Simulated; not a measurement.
# Be2C (Fm-3m): Pd_Be, q = 0

One charge state (0) of a substitutional impurity in Be2C (Fm-3m), run in a cell of 81 host atoms with 1 Be taken out and 1 Pd put in.

Method: plane-wave PAW DFT, PBE; relaxation and single points of a defect supercell.

### 1. Starting point

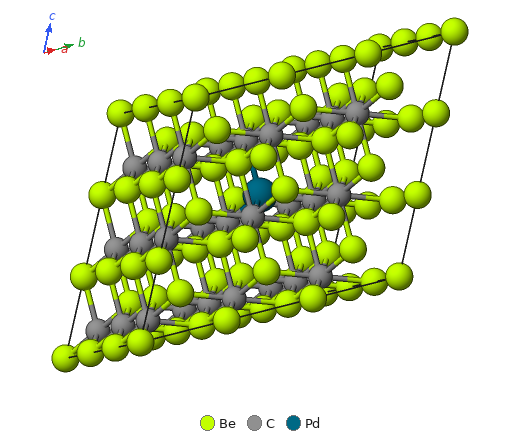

Start, viewed from a free direction; beryllium green, carbon grey, palladium blue. Bonds to atoms that aren't drawn are left out. Some periodic images of atoms are drawn too.

The cell holds 81 atoms: 53 Be, 27 C and 1 Pd. Its edges and angles: a = 9.182 Å, b = 9.182 Å, c = 9.182 Å, α = 60.0°, β = 60.0°, γ = 60.0°. It derives from Be2C (space group Fm-3m). Nearest the centre at fractional (0.417, 0.417, 0.417): Pd41 at 0.00 Å, C45 at 1.87 Å, C51 at 1.87 Å, C69 at 1.87 Å, C42 at 1.87 Å, Be4 at 2.16 Å, Be13 at 2.16 Å, Be10 at 2.16 Å.

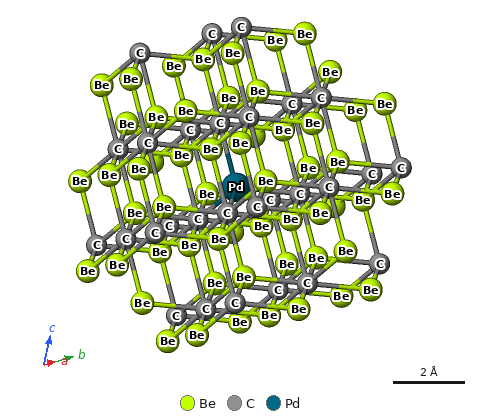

The atoms within 5 Å of the centre.

Screening for the image-charge correction: ε∞ = 6.98, ε0 = 14.93, computed on the host (DFPT, PBE).

The cell's shortest repeat is 9.2 Å.

### 2. Geometry, PBE

Each atom starts 0.05 Å or so off its site in a random direction: a symmetric start keeps its symmetry, and would miss off-centre moves and Jahn–Teller distortions. Forces are taken at the zone centre alone.

A first try with fixed occupations did not converge (60 cycles in all, 28 s). This run has a Fermi–Dirac width of 0.01 eV.

q0.relax_smeared/input.yaml

```yaml
crystal:
  lattice:
    - [0.0, 6.49259117, 6.49259117]
    - [6.49259117, 0.0, 6.49259117]
    - [6.49259117, 6.49259117, 0.0]
  atoms:
    - { symbol: Be, position: [0.25, 0.25, 0.25] }
    - { symbol: Be, position: [0.08333333, 0.08333333, 0.08333333] }
    - { symbol: C, position: [0.0, 0.0, 0.0] }
    - { symbol: Be, position: [0.25, 0.25, 0.58333333] }
    - { symbol: Be, position: [0.08333333, 0.08333333, 0.41666667] }
    - { symbol: C, position: [0.0, 0.0, 0.33333333] }
    - { symbol: Be, position: [0.25, 0.25, 0.91666667] }
    - { symbol: Be, position: [0.08333333, 0.08333333, 0.75] }
    - { symbol: C, position: [0.0, 0.0, 0.66666667] }
    - { symbol: Be, position: [0.25, 0.58333333, 0.25] }
    - { symbol: Be, position: [0.08333333, 0.41666667, 0.08333333] }
    - { symbol: C, position: [0.0, 0.33333333, 0.0] }
    - { symbol: Be, position: [0.25, 0.58333333, 0.58333333] }
    - { symbol: Be, position: [0.08333333, 0.41666667, 0.41666667] }
    - { symbol: C, position: [0.0, 0.33333333, 0.33333333] }
    - { symbol: Be, position: [0.25, 0.58333333, 0.91666667] }
    - { symbol: Be, position: [0.08333333, 0.41666667, 0.75] }
    - { symbol: C, position: [0.0, 0.33333333, 0.66666667] }
    - { symbol: Be, position: [0.25, 0.91666667, 0.25] }
    - { symbol: Be, position: [0.08333333, 0.75, 0.08333333] }
    - { symbol: C, position: [0.0, 0.66666667, 0.0] }
    - { symbol: Be, position: [0.25, 0.91666667, 0.58333333] }
    - { symbol: Be, position: [0.08333333, 0.75, 0.41666667] }
    - { symbol: C, position: [0.0, 0.66666667, 0.33333333] }
    - { symbol: Be, position: [0.25, 0.91666667, 0.91666667] }
    - { symbol: Be, position: [0.08333333, 0.75, 0.75] }
    - { symbol: C, position: [0.0, 0.66666667, 0.66666667] }
    - { symbol: Be, position: [0.58333333, 0.25, 0.25] }
    - { symbol: Be, position: [0.41666667, 0.08333333, 0.08333333] }
    - { symbol: C, position: [0.33333333, 0.0, 0.0] }
    - { symbol: Be, position: [0.58333333, 0.25, 0.58333333] }
    - { symbol: Be, position: [0.41666667, 0.08333333, 0.41666667] }
    - { symbol: C, position: [0.33333333, 0.0, 0.33333333] }
    - { symbol: Be, position: [0.58333333, 0.25, 0.91666667] }
    - { symbol: Be, position: [0.41666667, 0.08333333, 0.75] }
    - { symbol: C, position: [0.33333333, 0.0, 0.66666667] }
    - { symbol: Be, position: [0.58333333, 0.58333333, 0.25] }
    - { symbol: Be, position: [0.41666667, 0.41666667, 0.08333333] }
    - { symbol: C, position: [0.33333333, 0.33333333, 0.0] }
    - { symbol: Be, position: [0.58333333, 0.58333333, 0.58333333] }
    - { symbol: Pd, position: [0.41666667, 0.41666667, 0.41666667] }
    - { symbol: C, position: [0.33333333, 0.33333333, 0.33333333] }
    - { symbol: Be, position: [0.58333333, 0.58333333, 0.91666667] }
    - { symbol: Be, position: [0.41666667, 0.41666667, 0.75] }
    - { symbol: C, position: [0.33333333, 0.33333333, 0.66666667] }
    - { symbol: Be, position: [0.58333333, 0.91666667, 0.25] }
    - { symbol: Be, position: [0.41666667, 0.75, 0.08333333] }
    - { symbol: C, position: [0.33333333, 0.66666667, 0.0] }
    - { symbol: Be, position: [0.58333333, 0.91666667, 0.58333333] }
    - { symbol: Be, position: [0.41666667, 0.75, 0.41666667] }
    - { symbol: C, position: [0.33333333, 0.66666667, 0.33333333] }
    - { symbol: Be, position: [0.58333333, 0.91666667, 0.91666667] }
    - { symbol: Be, position: [0.41666667, 0.75, 0.75] }
    - { symbol: C, position: [0.33333333, 0.66666667, 0.66666667] }
    - { symbol: Be, position: [0.91666667, 0.25, 0.25] }
    - { symbol: Be, position: [0.75, 0.08333333, 0.08333333] }
    - { symbol: C, position: [0.66666667, 0.0, 0.0] }
    - { symbol: Be, position: [0.91666667, 0.25, 0.58333333] }
    - { symbol: Be, position: [0.75, 0.08333333, 0.41666667] }
    - { symbol: C, position: [0.66666667, 0.0, 0.33333333] }
    - { symbol: Be, position: [0.91666667, 0.25, 0.91666667] }
    - { symbol: Be, position: [0.75, 0.08333333, 0.75] }
    - { symbol: C, position: [0.66666667, 0.0, 0.66666667] }
    - { symbol: Be, position: [0.91666667, 0.58333333, 0.25] }
    - { symbol: Be, position: [0.75, 0.41666667, 0.08333333] }
    - { symbol: C, position: [0.66666667, 0.33333333, 0.0] }
    - { symbol: Be, position: [0.91666667, 0.58333333, 0.58333333] }
    - { symbol: Be, position: [0.75, 0.41666667, 0.41666667] }
    - { symbol: C, position: [0.66666667, 0.33333333, 0.33333333] }
    - { symbol: Be, position: [0.91666667, 0.58333333, 0.91666667] }
    - { symbol: Be, position: [0.75, 0.41666667, 0.75] }
    - { symbol: C, position: [0.66666667, 0.33333333, 0.66666667] }
    - { symbol: Be, position: [0.91666667, 0.91666667, 0.25] }
    - { symbol: Be, position: [0.75, 0.75, 0.08333333] }
    - { symbol: C, position: [0.66666667, 0.66666667, 0.0] }
    - { symbol: Be, position: [0.91666667, 0.91666667, 0.58333333] }
    - { symbol: Be, position: [0.75, 0.75, 0.41666667] }
    - { symbol: C, position: [0.66666667, 0.66666667, 0.33333333] }
    - { symbol: Be, position: [0.91666667, 0.91666667, 0.91666667] }
    - { symbol: Be, position: [0.75, 0.75, 0.75] }
    - { symbol: C, position: [0.66666667, 0.66666667, 0.66666667] }
  host:
    repeats: [3, 3, 3]
    atoms:
      - { symbol: Be, position: [0.75, 0.75, 0.75] }
      - { symbol: Be, position: [0.25, 0.25, 0.25] }
      - { symbol: C, position: [0.0, 0.0, 0.0] }
basis:
  ecutwfc: 420
  xc_grid: 2
hamiltonian:
  xc: pbe
kpoints:
  mp_grid: { grid: [1, 1, 1] }
scf:
  occupations: { method: fermi_dirac, width: 0.01 }
  max_iter: 60
output:
  forces: true
  charged_corrections:
    epsilon: 6.98
    static_epsilon: 14.93
    defect_position: [0.416667, 0.416667, 0.416667]
relax:
  f_tol: 0.01
  max_steps: 80
  random_displacement: { amplitude: 0.05, seed: 8943 }
checkpoint:
  write: "../q0.relax_smeared.run"
  compress: false
  write_wavefunctions: true
  write_every: 100000
```

On the command line:

```
$ dft run input.yaml --threads 2 --pin off --max-ram 3768MiB --backend cpu --events-out ev --progress --plain --runs-dir out
```

Numbers of over 12 decimals in the logs are rounded to 6 here.

The log of the run:

```text
[... repeated set-up lines and file paths are left out, and long positions are rounded to six places ...]
Engine: dft, aarch64-unknown-linux-gnu
Pseudopotentials: kind: paw
Pseudopotential: Be, paw, valence charge 2, recommended cutoff 420 eV (normal), Be.paw
Pseudopotential: C, paw, valence charge 4, recommended cutoff 420 eV (normal), C.paw
Pseudopotential: Pd, paw, valence charge 18, recommended cutoff 420 eV (normal), Pd.paw
Functional definition: PBE
  parameter kappa = 0.804
  parameter beta = 0.066725
  exchange = pbe_x(kappa = kappa, mu = beta*pi^2/3)
  correlation = pbe_c(beta = beta)
Crystal: 81 atoms, lattice volume = 547.374 Å³
Basis set: ecut = 420 eV, 10777 PW (Γ), exchange–correlation on 128×128×128 points (8 copies of the dense FFT grid, shifted against one another)
Bands: 197, of which v1, the nominal top of the filled ones, is band 116 counted from 1 (115 counted from 0)
Symmetry: 1 space group operations
k-points: 1
Non-local potential: Be, projectors of the file, l = 0: 2, l = 1: 2, l = 2: 1
Non-local potential: C, projectors of the file, l = 0: 2, l = 1: 2, l = 2: 1
Non-local potential: Pd, projectors of the file, l = 0: 2, l = 1: 2, l = 2: 2, l = 3: 1
PAW form: soft (Blöchl's): semilocal exchange-correlation on the pseudo side does not see the compensation charge
PAW one-centre angular grid: Be, 110 points (default); XC on 64 Gauss nodes
PAW one-centre angular grid: C, 110 points (default); XC on 64 Gauss nodes
PAW one-centre angular grid: Pd, 590 points (default); XC on 64 Gauss nodes
Initial density: superposition of atomic densities (neutral atoms: chi_scale 0, normalization atom), corrected by the library's trained network
Initial wavefunctions: pseudopotential atomic-orbital guess
Functional: x = pbe(κ = 0.804, μ = 0.219515), c = pbe(β = 0.066725)
SCF iter   1: F=—  HF=-18664.013950 eV  |F-HF|=—  |Δ(HF+E_count)|=         —  Δρ=1.21e-2  dr2=1.38e0  ethr=1.77e-3  ⟨swp⟩=6.0  Hψ=928  notcnv=0  defer=66
preconditioner: auto → Resta (q_TF=auto, 2.365 Å⁻¹)  ε∞=4.3  [insulator: Δε(μ)=0.068 eV  Ē_g=13.015 eV  σ=0.010 eV  W_gap=0.93  n_scr=112 (ndim 8)  ℏωp=23.8 eV  f_vac=0.000  D(μ)=12.62/eV (n_scr^D=64)  ε∞_Penn≈4.3]
SCF iter   2: F=—  HF=-18663.787980 eV  |F-HF|=—  |Δ(HF+E_count)|=   2.26e-1  Δρ=4.42e-3  dr2=2.58e-1  ethr=5.94e-4  ⟨swp⟩=2.0  Hψ=230  notcnv=0  defer=74
SCF iter   3: F=—  HF=-18663.743005 eV  |F-HF|=—  |Δ(HF+E_count)|=   4.50e-2  Δρ=2.96e-3  dr2=6.99e-2  ethr=1.11e-4  ⟨swp⟩=2.0  Hψ=137  notcnv=0  defer=74
SCF iter   4: F=—  HF=-18663.731006 eV  |F-HF|=—  |Δ(HF+E_count)|=   1.20e-2  Δρ=2.15e-3  dr2=2.61e-2  ethr=3.02e-5  ⟨swp⟩=2.0  Hψ=184  notcnv=0  defer=74
SCF iter   5: F=—  HF=-18663.728947 eV  |F-HF|=—  |Δ(HF+E_count)|=   2.06e-3  Δρ=8.94e-4  dr2=2.10e-3  ethr=1.13e-5  ⟨swp⟩=1.0  Hψ=123  notcnv=0  defer=74
SCF iter   6: F=—  HF=-18663.729184 eV  |F-HF|=—  |Δ(HF+E_count)|=   2.37e-4  Δρ=4.63e-4  dr2=9.42e-4  ethr=9.04e-7  ⟨swp⟩=2.0  Hψ=198  notcnv=0  defer=74
SCF iter   7: F=—  HF=-18663.729131 eV  |F-HF|=—  |Δ(HF+E_count)|=   5.29e-5  Δρ=2.36e-4  dr2=3.14e-4  ethr=4.06e-7  ⟨swp⟩=1.0  Hψ=123  notcnv=0  defer=74
SCF iter   8: F=—  HF=-18663.729112 eV  |F-HF|=—  |Δ(HF+E_count)|=   1.92e-5  Δρ=3.30e-5  dr2=1.20e-5  ethr=1.35e-7  ⟨swp⟩=1.0  Hψ=123  notcnv=0  defer=74
SCF iter   9: F=-18663.729110 eV  HF=-18663.729111 eV  |F-HF|=1.01e-6  |Δ(HF+E_count)|=   1.03e-6  Δρ=1.67e-5  dr2=1.33e-6  ethr=1.08e-9  ⟨swp⟩=4.0  Hψ=436  notcnv=0
SCF 1 converged in 9 iterations: F = -18663.729110 eV  dr2 = 1.33e-6
  greatest PAW one-centre occupation: 1.000 electrons in one spin orbital (limit 2), on the Pd atom at site 40 (counted from 0), in its partial waves of l = 0
relax step   1: F+E_penalty+E_count = -18663.72911013 eV  Δ(F+E_penalty+E_count) = +0.000e0 eV  max|allowed force component| = 5.433e0 eV/Å  Δτ_max = 0.0000 Å  (9 SCF iters, dr2 threshold 2.50e-6 eV, accepted)
[... the SCF cycles and remarks between the steps are left out from here to the last step ...]
relax step   2: F+E_penalty+E_count = -18667.39527412 eV  Δ(F+E_penalty+E_count) = -3.666e0 eV  max|allowed force component| = 2.438e0 eV/Å  Δτ_max = 0.1426 Å  (7 SCF iters, dr2 threshold 1.00e-4 eV, accepted)
relax step   3: F+E_penalty+E_count = -18668.56360904 eV  Δ(F+E_penalty+E_count) = -1.168e0 eV  max|allowed force component| = 2.572e-1 eV/Å  Δτ_max = 0.1300 Å  (6 SCF iters, dr2 threshold 1.00e-4 eV, accepted)
relax step   4: F+E_penalty+E_count = -18667.58386102 eV  Δ(F+E_penalty+E_count) = +9.797e-1 eV  max|allowed force component| = 1.499e0 eV/Å  Δτ_max = 0.2000 Å  (6 SCF iters, dr2 threshold 4.14e-6 eV, rejected (line search))
relax step   5: F+E_penalty+E_count = -18668.61153701 eV  Δ(F+E_penalty+E_count) = -4.793e-2 eV  max|allowed force component| = 1.328e-1 eV/Å  Δτ_max = 0.0314 Å  (8 SCF iters, accepted)
relax step   6: F+E_penalty+E_count = -18668.41456518 eV  Δ(F+E_penalty+E_count) = +1.970e-1 eV  max|allowed force component| = 6.900e-1 eV/Å  Δτ_max = 0.1000 Å  (6 SCF iters, dr2 threshold 1.10e-6 eV, rejected (line search))
relax step   7: F+E_penalty+E_count = -18668.62373953 eV  Δ(F+E_penalty+E_count) = -1.220e-2 eV  max|allowed force component| = 6.777e-2 eV/Å  Δτ_max = 0.0154 Å  (7 SCF iters, accepted)
relax step   8: F+E_penalty+E_count = -18668.62503009 eV  Δ(F+E_penalty+E_count) = -1.291e-3 eV  max|allowed force component| = 4.478e-2 eV/Å  Δτ_max = 0.0089 Å  (6 SCF iters, dr2 threshold 1.20e-6 eV, accepted)
relax step   9: F+E_penalty+E_count = -18668.62568967 eV  Δ(F+E_penalty+E_count) = -6.596e-4 eV  max|allowed force component| = 2.286e-2 eV/Å  Δτ_max = 0.0026 Å  (6 SCF iters, dr2 threshold 5.23e-7 eV, accepted)
relax step  10: F+E_penalty+E_count = -18668.62594217 eV  Δ(F+E_penalty+E_count) = -2.525e-4 eV  max|allowed force component| = 2.386e-2 eV/Å  Δτ_max = 0.0022 Å  (6 SCF iters, dr2 threshold 1.36e-7 eV, accepted)
relax step  11: F+E_penalty+E_count = -18668.62611581 eV  Δ(F+E_penalty+E_count) = -1.736e-4 eV  max|allowed force component| = 2.470e-2 eV/Å  Δτ_max = 0.0026 Å  (6 SCF iters, dr2 threshold 1.48e-7 eV, accepted)
relax step  12: F+E_penalty+E_count = -18668.62618619 eV  Δ(F+E_penalty+E_count) = -7.038e-5 eV  max|allowed force component| = 2.110e-2 eV/Å  Δτ_max = 0.0024 Å  (6 SCF iters, dr2 threshold 6.10e-7 eV, accepted)
relax step  13: F+E_penalty+E_count = -18668.62622764 eV  Δ(F+E_penalty+E_count) = -4.145e-5 eV  max|allowed force component| = 6.713e-3 eV/Å  Δτ_max = 0.0025 Å  (6 SCF iters, dr2 threshold 3.25e-7 eV, accepted)
iter 1 solved again at ethr=1.30e-11 eV; its pass at ethr=3.10e-3 eV (dr2=3.03e-8 eV) is discarded
SCF iter   1: F=—  HF=-18668.626112 eV  |F-HF|=—  |Δ(HF+E_count)|=         —  Δρ=2.43e-6  dr2=3.29e-8  ethr=1.30e-11  ⟨swp⟩=3.0  Hψ=692  notcnv=0  defer=40
SCF iter   2: F=—  HF=-18668.626228 eV  |F-HF|=—  |Δ(HF+E_count)|=   1.15e-4  Δρ=1.12e-6  dr2=8.10e-9  ethr=1.30e-11  ⟨swp⟩=2.0  Hψ=588  notcnv=0
iter 3 did not close the SCF: its close was put off for the readings that it lacked (scf_convergence_deferred on its scf_iter line)
SCF iter   3: F=-18668.626228 eV  HF=-18668.626228 eV  |F-HF|=1.78e-9  |Δ(HF+E_count)|=  3.13e-10  Δρ=7.68e-7  dr2=3.62e-9  ethr=3.49e-12  ⟨swp⟩=1.0  Hψ=123  notcnv=0  defer=41
iter 4 did not close the SCF: its close was put off for the readings that it lacked (scf_convergence_deferred on its scf_iter line)
SCF iter   4: F=-18668.626228 eV  HF=-18668.626228 eV  |F-HF|=2.47e-10  |Δ(HF+E_count)|=  8.73e-11  Δρ=3.75e-7  dr2=6.98e-10  ethr=1.56e-12  ⟨swp⟩=2.0  Hψ=208  notcnv=0  defer=41
iter 5 did not close the SCF: its close was put off for the readings that it lacked (scf_convergence_deferred on its scf_iter line)
SCF iter   5: F=-18668.626228 eV  HF=-18668.626228 eV  |F-HF|=8.73e-11  |Δ(HF+E_count)|=  2.91e-11  Δρ=1.84e-7  dr2=2.03e-10  ethr=1.00e-12  ⟨swp⟩=1.0  Hψ=123  notcnv=0  defer=41
iter 6 did not close the SCF: its close was put off for the readings that it lacked (scf_convergence_deferred on its scf_iter line)
SCF iter   6: F=-18668.626228 eV  HF=-18668.626228 eV  |F-HF|=4.37e-11  |Δ(HF+E_count)|=    0.00e0  Δρ=1.07e-7  dr2=6.77e-11  ethr=1.00e-12  ⟨swp⟩=1.0  Hψ=123  notcnv=0  defer=41
SCF iter   7: F=-18668.626228 eV  HF=-18668.626228 eV  |F-HF|=1.82e-11  |Δ(HF+E_count)|=  3.64e-12  Δρ=8.63e-8  dr2=4.22e-11  ethr=1.00e-12  ⟨swp⟩=1.0  Hψ=324  notcnv=0
SCF 14 converged in 7 iterations: F = -18668.626228 eV  dr2 = 4.22e-11
relax step  14: F+E_penalty+E_count = -18668.62622764 eV  Δ(F+E_penalty+E_count) = +1.091e-11 eV  max|allowed force component| = 6.712e-3 eV/Å  Δτ_max = 0.0000 Å  (7 SCF iters, accepted)
NSCF: frozen V_eff on 1 k-points
the band table was solved once a step of the walk had ended and its energy, with any forces and stress, was formed, with the checks that follow a solve (988 applications of the Hamiltonian). They found nothing against the state; [...]
SCF converged after 7 iterations
Free energy (F): -18668.626228 eV
Harris-Foulkes:  -18668.626228 eV  (|F-HF|=1.82e-11)
Internal energy: -18668.625581 eV  (E = F + TS)
E sigma→0 (E₀):  -18668.625904 eV
Entropy (-TS):   -0.000647 eV (-0.008 meV/atom)
Fermi energy:    10.454690 eV
--- Per-component energies (eV) ---
  E_band       = 453.236756
  E_kinetic    = 4198.996944
  E_local      = -6144.256922  (includes V_loc(G=0)·N_el)
  E_nonlocal   = 1160.476645
  E_hartree    = 2409.761525
  E_xc         = -2567.447536
  E_vxc        = -2993.628178  (∫ρ·V_xc dr)
  E_paw        = -9589.815732  (= ΣΔE_a)
  E_vpaw       = -587.875271  (= ΣTr[D̂ρ^β])
  E_aug_tail   = 0.000426  (compensation charges beyond the density's cutoff)
  E_ewald      = -8136.340931
  E_smearing   = -0.000647  (= −TS)
  E_closure    = 0.000000  (closes the sum)
  Σ components = -18668.626228   (vs F -18668.626228, Δ=0.00e0)
--- Forces (eV/Å), atoms counted from 1 ---
  atom   1  Be     0.00060791     0.00039696     0.00009879
  atom   2  Be    -0.00038365     0.00020701     0.00044554
  [... 1 atom left out ...]
  atom   4  Be     0.00185926     0.00090093    -0.00054156
  [... 5 atoms left out ...]
  atom  10  Be     0.00102446    -0.00028078    -0.00072049
  [... 2 atoms left out ...]
  atom  13  Be    -0.00053399     0.00418298    -0.00487129
  [... 14 atoms left out ...]
  atom  28  Be    -0.00065548    -0.00007412    -0.00136478
  [... 8 atoms left out ...]
  atom  37  Be     0.00206700    -0.00094659     0.00147730
  [... 3 atoms left out ...]
  atom  41  Pd    -0.00671224    -0.00103818     0.00208411
  atom  42  C      0.00121678    -0.00179905    -0.00078392
  [... 2 atoms left out ...]
  atom  45  C     -0.00175977    -0.00291424     0.00190908
  [... 5 atoms left out ...]
  atom  51  C     -0.00018740    -0.00223823     0.00223334
  [... 17 atoms left out ...]
  atom  69  C      0.00057771    -0.00059966     0.00011072
  [... 12 atoms left out ...]
  max |Σ_I F_I| component: 1.77e-6 eV/Å
--- Band table (eV) ---
  k-point 0: bands = ["-75.1560", "-41.1062", "-40.8936", "-40.8925", [... 189 left out ...] "20.4305", "20.4491", "20.4543", "20.4699"]
--- Relaxed structure (14 steps of the walk, 12 accepted, 0 SCFs on fresh bases) ---
  F+E_penalty+E_count = -18668.62622764 eV   max|allowed force component| = 6.712e-3 eV/Å
  atoms:
    - { symbol: Be, position: [0.246475, 0.252702, 0.247364] }
    - { symbol: Be, position: [0.081719, 0.083954, 0.082640] }
    [... 1 atom left out ...]
    - { symbol: Be, position: [0.246170, 0.245240, 0.587968] }
    [... 5 atoms left out ...]
    - { symbol: Be, position: [0.243888, 0.593337, 0.244777] }
    [... 2 atoms left out ...]
    - { symbol: Be, position: [0.243825, 0.593665, 0.585162] }
    [... 14 atoms left out ...]
    - { symbol: Be, position: [0.587037, 0.245344, 0.247083] }
    [... 8 atoms left out ...]
    - { symbol: Be, position: [0.584527, 0.593243, 0.244797] }
    [... 3 atoms left out ...]
    - { symbol: Pd, position: [0.414612, 0.421407, 0.415796] }
    - { symbol: C, position: [0.325507, 0.318663, 0.326357] }
    [... 2 atoms left out ...]
    - { symbol: C, position: [0.325509, 0.318552, 0.696914] }
    [... 5 atoms left out ...]
    - { symbol: C, position: [0.322048, 0.699300, 0.323052] }
    [... 17 atoms left out ...]
    - { symbol: C, position: [0.695938, 0.318692, 0.326353] }
    [... 12 atoms left out ...]
```

Run time: 2.1 min. Hardware: 2 threads of Arm Neoverse N1, shared host; peak memory 0.72 GiB; 4 min of CPU time.

[end of part 1 of 2]

[Logs are printed without paths, hosts, clocks, repeated set-up lines and the standing remarks that a program may print on its own settings, such as how far it seeks lower states.]

[Hosts, paths, dates, database ids (printed as entryN), source tags and the programs' standing remarks are cut or masked in the printed files.]

[A defect's name tells the site on which it was built; relaxed atoms can leave that site.]

[For some hosts the program warned that the k-mesh of the response run may be too coarse for force constants and the static dielectric constant; such warnings are not shown here.]
